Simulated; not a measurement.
## One crystal, many levels of theory: InS (Pnnm)

Aim: the gap of InS (Pnnm) at several levels of theory on one structure, with the time that each takes.

Calculated with an electronic-structure code; density functionals, hybrids and G0W0, plane waves, PAW.

The database entry behind the starting cell differs from later determinations by our own check (old, unrefined inner coordinates), so it need not match the best structure at ambient conditions.

**1. The starting structure**

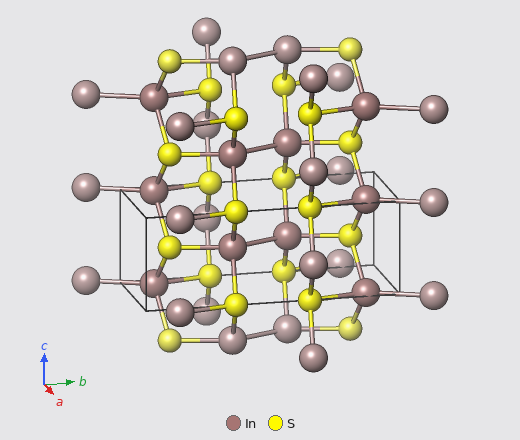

The cell as given, slightly off an axis (indium brown, sulfur yellow). 1×1×2 cells are drawn. Some periodic images of atoms are drawn too.

The cell and positions come from the Crystallography Open Database and are kept as given unless a step says otherwise. The default PAW set here is soft_2. Its files were made with PBE.

**2. LDA on the 6×2×6 mesh**

Levels along a band path, at the cheap level, show where the edges lie and whether the meshes to come will hold them.

This step: DFT, LDA, plane waves, PAW.

The input, input.yaml:

```yaml
crystal:
  lattice:
    - [4.443, 0.0, 0.0]
    - [0.0, 10.642, 0.0]
    - [0.0, 0.0, 3.94]
  atoms:
    - { symbol: In, position: [0.125, 0.121, 0.0] }
    - { symbol: In, position: [0.875, 0.879, 0.0] }
    - { symbol: In, position: [0.625, 0.379, 0.5] }
    - { symbol: In, position: [0.375, 0.621, 0.5] }
    - { symbol: S, position: [0.995, 0.355, 0.0] }
    - { symbol: S, position: [0.005, 0.645, 0.0] }
    - { symbol: S, position: [0.495, 0.145, 0.5] }
    - { symbol: S, position: [0.505, 0.855, 0.5] }
kpoints:
  mp_grid: { grid: [6, 2, 6] }
  band_path:
    path:
      - [[0.0, 0.0, 0.0], [0.5, 0.0, 0.0], [0.5, 0.5, 0.0], [0.0, 0.5, 0.0], [0.0, 0.0, 0.0], [0.0, 0.0, 0.5], [0.5, 0.0, 0.5], [0.5, 0.5, 0.5], [0.0, 0.5, 0.5], [0.0, 0.0, 0.5]]
      - [[0.5, 0.0, 0.0], [0.5, 0.0, 0.5]]
      - [[0.0, 0.5, 0.0], [0.0, 0.5, 0.5]]
      - [[0.5, 0.5, 0.0], [0.5, 0.5, 0.5]]
    npoints: 10
hamiltonian:
  xc: lda
scf:
  occupations: { method: fermi_dirac, width: 0.02 }
  n_extra_bands: 6
output:
  eigenvalues: true
  write_density: true
  write_potential: true
  elf: true
  volumetric_format: npy
```

Launch:

```bash
$ dft run input.yaml --threads 3 --pin off --max-ram 92160MiB --backend cuda --events-out ev --progress --plain --runs-dir out --devices 1 --max-vram 13GiB  # rebuilt from the run's record
```

Numbers of over 12 decimals in the logs are rounded to 6 here.

The log of the run:

```text
scf.n_extra_bands = 6 over 38 filled bands (N_el = 76.0): the run solves 44 bands
GPUs: using 1 of 1 available (devices: 1).
Engine: dft, x86_64-unknown-linux-gnu
Pseudopotentials: kind: paw
Pseudopotential: In, paw, valence charge 13, recommended cutoff 420 eV (normal), In.paw
Pseudopotential: S, paw, valence charge 6, recommended cutoff 420 eV (normal), S.paw
Functional definition: SPW92
  exchange = slater_x
  correlation = pw_c
device memory: the entry about to start is reckoned to put 3.1 GiB on a device that reports 50.6 GiB free (of which the cap on the GPU budget leaves the run 13.0 GiB)
GPU FFT provider: cuFFT
GPU libraries: cuBLAS 13.8.2, cuFFT 12.4.0, cuSOLVER 12.3.4
Crystal: 8 atoms, lattice volume = 186.293 Å³
Basis set: ecut = 420 eV, 3645 PW (Γ)
Bands: 44, of which v1, the nominal top of the filled ones, is band 38 counted from 1 (37 counted from 0)
Symmetry: 8 space group operations
Space group: Pnnm (ITA 58), of the structure as read, at distance tolerance 5.7e-5 Å
k-points: 32 of 72
Non-local potential: In, projectors of the file, l = 0: 2, l = 1: 2, l = 2: 2, l = 3: 2
Non-local potential: S, projectors of the file, l = 0: 2, l = 1: 2, l = 2: 2
PAW form: soft (Blöchl's): semilocal exchange-correlation on the pseudo side does not see the compensation charge
PAW frozen core: In, regenerated for the run's functional, and the local potential with it (the file was generated under x = pbe(κ = 0.804, μ = 0.219515), c = pbe(β = 0.066725))
PAW frozen core: S, regenerated for the run's functional, and the local potential with it (the file was generated under x = pbe(κ = 0.804, μ = 0.219515), c = pbe(β = 0.066725))
PAW one-centre angular grid: In, 590 points (default); XC on 64 Gauss nodes
PAW one-centre angular grid: S, 110 points (default); XC on 64 Gauss nodes
Initial density: superposition of atomic densities (neutral atoms: chi_scale 0, normalization atom), corrected by the library's trained network
Initial wavefunctions: pseudopotential atomic-orbital guess
GPU buffer pool allocated for 58320 grid points (all kernels)
GPU transforms: local potential and band sums: pruned to the plane-wave sphere, on 30×72×27
Functional: x = slater, c = lda
SCF iter   1: F=—  HF=-25311.030099 eV  |F-HF|=—  |Δ(HF+E_count)|=         —  Δρ=9.41e-3  dr2=2.15e-1  ethr=1.77e-3  ⟨swp⟩=7.8  Hψ=5657  notcnv=0
preconditioner: auto → Resta (q_TF=auto, 2.350 Å⁻¹)  ε∞=4.4  [insulator: Δε(μ)=0.866 eV  Ē_g=12.774 eV  σ=0.020 eV  W_gap=1.00  n_scr=42 (ndim 8)  ℏωp=23.7 eV  f_vac=0.000  D(μ)=0.00/eV (n_scr^D=0)  ε∞_Penn≈4.4]
SCF iter   2: F=—  HF=-25310.979656 eV  |F-HF|=—  |Δ(HF+E_count)|=   5.04e-2  Δρ=4.38e-3  dr2=5.11e-2  ethr=2.83e-4  ⟨swp⟩=2.0  Hψ=1857  notcnv=0
SCF iter   3: F=—  HF=-25310.964554 eV  |F-HF|=—  |Δ(HF+E_count)|=   1.51e-2  Δρ=6.51e-4  dr2=8.15e-4  ethr=6.72e-5  ⟨swp⟩=2.9  Hψ=2049  notcnv=0
SCF iter   4: F=—  HF=-25310.964533 eV  |F-HF|=—  |Δ(HF+E_count)|=   2.09e-5  Δρ=1.19e-4  dr2=2.86e-5  ethr=1.07e-6  ⟨swp⟩=2.0  Hψ=1975  notcnv=0
SCF iter   5: F=—  HF=-25310.964451 eV  |F-HF|=—  |Δ(HF+E_count)|=   8.17e-5  Δρ=2.56e-5  dr2=1.44e-6  ethr=3.76e-8  ⟨swp⟩=2.9  Hψ=2669  notcnv=0
SCF iter   6: F=-25310.964452 eV  HF=-25310.964452 eV  |F-HF|=6.04e-9  |Δ(HF+E_count)|=   3.16e-7  Δρ=4.79e-6  dr2=5.80e-8  ethr=1.32e-10  ⟨swp⟩=5.4  Hψ=4180  notcnv=0
SCF 1 converged in 6 iterations: F = -25310.964452 eV  dr2 = 5.80e-8
[...]
device memory: the entry about to start is reckoned to put 2.8 GiB on a device that reports 50.6 GiB free (of which the cap on the GPU budget leaves the run 13.0 GiB)
NSCF: frozen V_eff on 124 k-points
SCF converged after 6 iterations
Free energy (F): -25310.964452 eV
Harris-Foulkes:  -25310.964452 eV  (|F-HF|=6.04e-9)
Internal energy: -25310.964452 eV  (E = F + TS)
E sigma→0 (E₀):  -25310.964452 eV
Fermi energy:    7.894236 eV
--- Per-component energies (eV) ---
  E_band       = -178.008047
  E_kinetic    = 1399.719585
  E_local      = -5327.668432  (includes V_loc(G=0)·N_el)
  E_nonlocal   = 1600.678315
  E_hartree    = 2069.803316
  E_xc         = -1236.989896
  E_vxc        = -752.682491  (∫ρ·V_xc dr)
  E_paw        = -18338.521214  (= ΣΔE_a)
  E_vpaw       = -1237.668893  (= ΣTr[D̂ρ^β])
  E_aug_tail   = 0.000107  (compensation charges beyond the density's cutoff)
  E_ewald      = -5479.737168
  E_core_change = 1.750936  (= ΣΔE_core)
  E_smearing   = -0.000000  (= −TS)
  E_closure    = -0.000000  (closes the sum)
  Σ components = -25310.964452   (vs F -25310.964452, Δ=0.00e0)
--- Band table (eV; the first three rows and the last of 32) ---
  k-point 0: bands = [... 34 lower, 5.6676, 6.1623, 6.2814, 6.5090, 8.6200, 9.7731, 10.5295, 10.8022, ... 2 higher]
  k-point 1: bands = [... 34 lower, 5.9191, 6.2128, 6.2696, 6.4165, 9.1619, 9.8203, 10.6969, 10.9972, ... 2 higher]
  k-point 2: bands = [... 34 lower, 6.1263, 6.1964, 6.2851, 6.7375, 9.3516, 9.9335, 10.1076, 10.7083, ... 2 higher]
  k-point 31: bands = [... 34 lower, 4.7062, 4.7062, 6.4606, 6.4606, 8.3560, 8.3560, 11.4077, 11.4077, ... 2 higher]
```

The job ended after 11 s (1 × NVIDIA H100 80GB HBM3 (shared by 6 runs) with 3 threads of AMD EPYC 7R13 (Zen 3), shared host; peak memory 1 GiB; 10 s of CPU time).

Numbers from this step:

* filled bands: 38
* gap: 0.5130 eV
* valence top at: k = (0.400, 0.000, 0.000)
* conduction bottom at: k = (0.000, 0.300, 0.000)
* least direct gap: 1.280 eV

The gap is indirect, with the least direct gap 0.77 eV higher.

**3. LDA+SOC on the 6×2×6 mesh**

Spin-orbit coupling can split or shift the edges; a non-collinear run measures by how much.

This step: DFT, LDA with spin-orbit coupling, plane waves, PAW.

input.yaml, the sections that differ from step 2:

```yaml
kpoints:
  mp_grid: { grid: [6, 2, 6] }
  band_path:
    path:
      - [0.0, 0.0, 0.0]
      - [0.5, 0.0, 0.0]
      - [0.5, 0.5, 0.0]
      - [0.0, 0.5, 0.0]
      - [0.0, 0.0, 0.5]
      - [0.5, 0.0, 0.5]
      - [0.5, 0.5, 0.5]
      - [0.0, 0.5, 0.5]
      - [0.4, 0.0, 0.0]
      - [0.0, 0.3, 0.0]
    npoints: 1
scf:
  occupations: { method: fermi_dirac, width: 0.02 }
  n_extra_bands: 12
magnetization:
  noncollinear: true
  spin_orbit: true
output:
  eigenvalues: true
# crystal, hamiltonian: as in step 2
```

The log of the run:

```text
[...]
GPUs: using 1 of 1 available (devices: 1).
[...]
non-collinear run that drives no moment, with spin-orbit: no starting moment large enough to seed its density (crystal.atoms[].spin), no starting occupations that ask for one, no magnetisation constraint and no magnetic field, so the semilocal B_xc is pinned to zero
[...]
GPU FFT provider: cuFFT
GPU libraries: cuBLAS 13.8.2, cuFFT 12.4.0, cuSOLVER 12.3.4
Crystal: 8 atoms, lattice volume = 186.293 Å³
Basis set: ecut = 420 eV, 3645 PW (Γ)
Bands: 88, of which v1, the nominal top of the filled ones, is band 76 counted from 1 (75 counted from 0)
Symmetry: 8 space group operations + 8 with time reversal
[...]
k-points: 32 of 72
Projection manifold: j_resolved (fully-relativistic pseudo-atomic orbitals)
[...]
GPU buffer pool allocated for 58320 grid points (all kernels)
[...]
site 2: m = (+0.0000, +0.0000, +0.0000) μB, |m| = 0.0000 μB  (R = 1.05 Å)
  site 3: m = (+0.0000, +0.0000, +0.0000) μB, |m| = 0.0000 μB  (R = 1.05 Å)
  site 4: m = (+0.0000, +0.0000, +0.0000) μB, |m| = 0.0000 μB  (R = 1.05 Å)
  site 5: m = (+0.0000, +0.0000, +0.0000) μB, |m| = 0.0000 μB  (R = 1.05 Å)
  site 6: m = (+0.0000, +0.0000, +0.0000) μB, |m| = 0.0000 μB  (R = 1.05 Å)
  site 7: m = (+0.0000, +0.0000, +0.0000) μB, |m| = 0.0000 μB  (R = 1.05 Å)
Free energy (F): -25318.345492 eV
[...]
Internal energy: -25318.345492 eV  (E = F + TS)
E sigma→0 (E₀):  -25318.345492 eV
Fermi energy:    7.893322 eV
[...]
--- Band table (eV; the first three rows and the last of 32) ---
  k-point 0: bands = [... 72 lower, 6.2862, 6.2862, 6.5173, 6.5173, 8.6207, 8.6207, 9.7718, 9.7718, ... 8 higher]
  k-point 1: bands = [... 72 lower, 6.2743, 6.2743, 6.4265, 6.4265, 9.1617, 9.1617, 9.8189, 9.8189, ... 8 higher]
  k-point 2: bands = [... 72 lower, 6.2842, 6.2842, 6.7340, 6.7340, 9.3398, 9.3398, 9.9322, 9.9322, ... 8 higher]
  k-point 31: bands = [... 72 lower, 6.4564, 6.4564, 6.4564, 6.4564, 8.3568, 8.3568, 8.3568, 8.3568, ... 8 higher]
[key lines of the parts left out:]
SCF converged after 8 iterations
Magnetization: |M| = 0.0000 μB,  M = (+0.0000, +0.0000, +0.0000) μB
```

It took 15 s on 1 × NVIDIA H100 80GB HBM3 (shared by 6 runs) with 3 threads; peak memory 1.1 GiB.

This step gave:

```
gap                  : 0.5172 eV
valence top at       : k = (0.400, 0.000, 0.000)
conduction bottom at : k = (0.000, 0.300, 0.000)
least direct gap     : 1.281 eV
```

The gap is that of LDA.

**4. HSE06 on the 4×2×4 mesh**

The screened hybrid is the usual rung above semilocal functionals: a quarter of exact exchange, cut off beyond a few ångström.

This step: DFT, HSE06, plane waves, PAW.

Edit input.yaml of step 3 so:

```diff
@@ -15,3 +15,3 @@
 kpoints:
-  mp_grid: { grid: [6, 2, 6] }
+  mp_grid: { grid: [4, 2, 4] }
   band_path:
@@ -30,10 +30,11 @@
 hamiltonian:
-  xc: lda
+  xc: hse06
 scf:
-  occupations: { method: fermi_dirac, width: 0.02 }
-  n_extra_bands: 12
-magnetization:
-  noncollinear: true
-  spin_orbit: true
+  occupations: { method: fixed }
+  n_extra_bands: 6
 output:
   eigenvalues: true
+  write_density: true
+  write_potential: true
+  elf: true
+  volumetric_format: npy
```

The log of the run:

```text
[...]
GPUs: using 1 of 1 available (devices: 1).
[...]
davidson cushion auto → on  (no smearing: the cushion is to keep the highest requested band from converging to the state above it; pin scf.eigensolver.cushion to override)
[...]
GPU FFT provider: cuFFT
GPU libraries: cuBLAS 13.8.2, cuFFT 12.4.0, cuSOLVER 12.3.4
Crystal: 8 atoms, lattice volume = 186.293 Å³
Basis set: ecut = 420 eV, 3645 PW (Γ)
[...]
Fermi energy:    7.222884 eV
[...]
--- Band table (eV; the first three rows and the last of 18) ---
  k-point 0: bands = [... 34 lower, 5.2727, 5.8070, 5.9292, 6.3962, 9.3277, 10.4810, 11.2500, 11.5652, ... 2 higher]
  k-point 1: bands = [... 34 lower, 5.6339, 5.8655, 6.1706, 6.3122, 10.4624, 10.6065, 10.7521, 11.6078, ... 2 higher]
  k-point 2: bands = [... 34 lower, 6.0418, 6.0418, 6.4719, 6.4719, 9.9512, 9.9512, 11.0579, 11.0579, ... 2 higher]
  k-point 17: bands = [... 34 lower, 4.2975, 4.2975, 6.2047, 6.2047, 9.1166, 9.1166, 12.1595, 12.1595, ... 2 higher]
[key lines of the parts left out:]
Free energy (F): -26021.706768 eV
```

Elapsed: 29 s, on 1 × NVIDIA H100 80GB HBM3 (shared by 6 runs) with 3 threads; peak memory 1.4 GiB; 53 s of CPU time.

Numbers from this step:

- gap: 1.351 eV
- valence top at: k = (0.400, 0.000, 0.000)
- conduction bottom at: k = (0.000, 0.300, 0.000)
- least direct gap: 2.198 eV

The gap stands +0.84 eV against LDA.

**5. PBE0 on the 4×2×4 mesh**

PBE0 differs from HSE06 by long-range exchange, so the pair shows what that tail is worth.

This step: DFT, PBE0, plane waves, PAW.

Edit input.yaml of step 4 so:

```diff
@@ -30,3 +30,3 @@
 hamiltonian:
-  xc: hse06
+  xc: pbe0
 scf:
@@ -36,5 +36 @@
   eigenvalues: true
-  write_density: true
-  write_potential: true
-  elf: true
-  volumetric_format: npy
```

The log of the run:

```text
[...]
GPUs: using 1 of 1 available (devices: 1).
[...]
GPU FFT provider: cuFFT
GPU libraries: cuBLAS 13.8.2, cuFFT 12.4.0, cuSOLVER 12.3.4
Crystal: 8 atoms, lattice volume = 186.293 Å³
Basis set: ecut = 420 eV, 3645 PW (Γ)
Bands: 44, of which v1, the nominal top of the filled ones, is band 38 counted from 1 (37 counted from 0)
Symmetry: 8 space group operations
[...]
k-points: 18 of 32
[...]
Fermi energy:    6.882032 eV
[...]
--- Band table (eV; the first three rows and the last of 18) ---
  k-point 0: bands = [... 34 lower, 4.8896, 5.4340, 5.5572, 6.0607, 9.6206, 10.8376, 11.5807, 11.9063, ... 2 higher]
  k-point 1: bands = [... 34 lower, 5.2572, 5.5007, 5.8149, 5.9584, 10.7944, 10.9512, 11.0745, 11.9469, ... 2 higher]
  k-point 2: bands = [... 34 lower, 5.6742, 5.6742, 6.1242, 6.1242, 10.2626, 10.2626, 11.3981, 11.3981, ... 2 higher]
  k-point 17: bands = [... 34 lower, 3.8947, 3.8947, 5.8503, 5.8503, 9.4341, 9.4341, 12.5105, 12.5105, ... 2 higher]
[key lines of the parts left out:]
Free energy (F): -26019.673985 eV
```

It took 37 s on 1 × NVIDIA H100 80GB HBM3 (shared by 6 runs) with 3 threads; peak memory 1.4 GiB; 62 s of CPU time.

Numbers from this step:

```
gap                  : 1.914 eV
valence top at       : k = (0.400, 0.000, 0.000)
conduction bottom at : k = (0.000, 0.300, 0.000)
least direct gap     : 2.769 eV
```

The gap stands +1.40 eV against LDA.

**6. G0W0@LDA, 4×2×4 mesh, 1021 empty bands, screening to 180 eV**

Now the one-shot GW correction: screening in the RPA, then the self-energy of the levels asked for.

This step: G0W0 on LDA, plane waves, PAW.

The input, input.yaml:

```yaml
crystal:
  lattice:
    - [4.443, 0.0, 0.0]
    - [0.0, 10.642, 0.0]
    - [0.0, 0.0, 3.94]
  atoms:
    - { symbol: In, position: [0.125, 0.121, 0.0] }
    - { symbol: In, position: [0.875, 0.879, 0.0] }
    - { symbol: In, position: [0.625, 0.379, 0.5] }
    - { symbol: In, position: [0.375, 0.621, 0.5] }
    - { symbol: S, position: [0.995, 0.355, 0.0] }
    - { symbol: S, position: [0.005, 0.645, 0.0] }
    - { symbol: S, position: [0.495, 0.145, 0.5] }
    - { symbol: S, position: [0.505, 0.855, 0.5] }
kpoints:
  mp_grid: { grid: [4, 2, 4] }
hamiltonian:
  xc: lda
scf:
  occupations: { method: fixed }
gw:
  n_empty_bands: 1021
  ecut_chi: 180.0
  qp_bands: [v2, c2]
  qp_kpoints: band_edges
  screening: { model: contour_deformation }
```

The log of the run:

```text
GPUs: using 1 of 1 available (devices: 1).
[...]
GPU FFT provider: cuFFT
GPU libraries: cuBLAS 13.8.2, cuFFT 12.4.0, cuSOLVER 12.3.4
Crystal: 8 atoms, lattice volume = 186.293 Å³
Basis set: ecut = 420 eV, 3645 PW (Γ)
Bands: 46, of which v1, the nominal top of the filled ones, is band 38 counted from 1 (37 counted from 0)
Symmetry: 8 space group operations
[...]
k-points: 18 of 32
[...]
2    40      9.3292    -7.9745    -3.8036   -11.9677  0.7786     9.5194     9.5189  root
[...]
17    37      6.4602   -16.7579     1.5348   -14.7693  0.7381     6.0018     6.0063  root
    17    38      6.4602   -16.7579     1.5348   -14.7693  0.7381     6.0018     6.0063  root
    17    39      8.3556   -10.4673    -3.7238   -14.4998  0.7697     8.6655     8.6644  root
    17    40      8.3556   -10.4673    -3.7238   -14.4998  0.7697     8.6655     8.6644  root
[key lines of the parts left out:]
SCF converged after 7 iterations
Free energy (F): -25310.959558 eV
Fermi energy:    7.329736 eV
```

Elapsed: 59 s, on 1 × NVIDIA H100 80GB HBM3 (shared by 6 runs) with 3 threads; peak memory 5 GiB.

Numbers from this step:

| Item | Value |
| --- | --- |
| bands summed | 1059 |
| RPA ε∞ on this mesh (eigenvalues) | 9.066, 9.348, 16.19 |
| plane waves in the screening matrix | 1043 |
| G0W0 gap on the mesh | 1.677 eV |
| k of the valence top | -0.5, -0.5, 0 |
| k of the conduction bottom | 0, -0.5, 0 |
| starting gap on the mesh | 1.026 eV |
| least direct G0W0 gap on the computed points | 2.507 eV |

The gap on the mesh goes from 1.03 eV to 1.68 eV, a correction of +0.65 eV, though a band edge has moved to another state. The start differs from the 0.51 eV found before because this mesh misses an edge.

(Part 1 of 2 ends here.)

[Paths, hosts, dates, memory and timing lines, banners, echoed tables and standing remarks are left out of the program output.]

[Logs are printed without paths, hosts, clocks, repeated set-up lines and the standing remarks that a program may print on its own settings, such as how far it seeks lower states.]

[Runs of the session that timed out or met a known fault of the program may be left out.]

[Cells called generated may have been cut or substituted from an entry of the Crystallography Open Database or the Materials Project.]

[Hosts, paths, dates, database ids (printed as entryN), source tags and the programs' standing remarks are cut or masked in the printed files.]
